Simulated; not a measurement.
# Infrared lines of Cs₂Se

Cs₂Se in the trigonal space group P3̄m1, a = 5.347 Å and c = 5.231 Å. The modes were computed with LDA by linear response (a plane-wave cutoff of 420 eV and 6 × 6 × 6 k-points), at the computed lattice constants. Each line is drawn with a width of 4 cm⁻¹, chosen for the plot; the lines are those of transverse modes, and the longitudinal ones of polar modes lie higher.

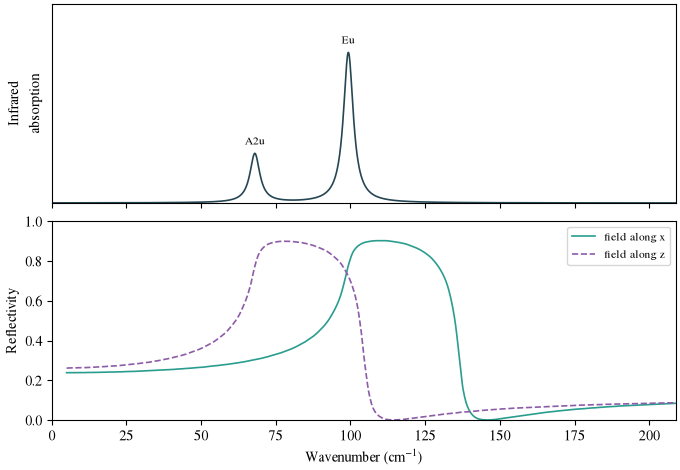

The primitive cell has three atoms, so there are 6 optical modes at the zone centre; they fall on four frequencies. In the infrared spectrum the Eu mode at 99.3 cm⁻¹ stands out. With the field along x more than 80 % of the light is reflected from about 100 to 130 cm⁻¹: the reststrahlen band. The reflectivity treats each mode as an oscillator whose damping is assumed to be 2 % of its frequency.

The run says nothing on whether this crystal structure is the stable one.

The run (DFPT phonons, LDA, Cs2Se, 3 atoms, k-mesh 6×6×6, cutoff 420 eV) took 2.1 min on 2 threads of Arm Neoverse V1, shared host.
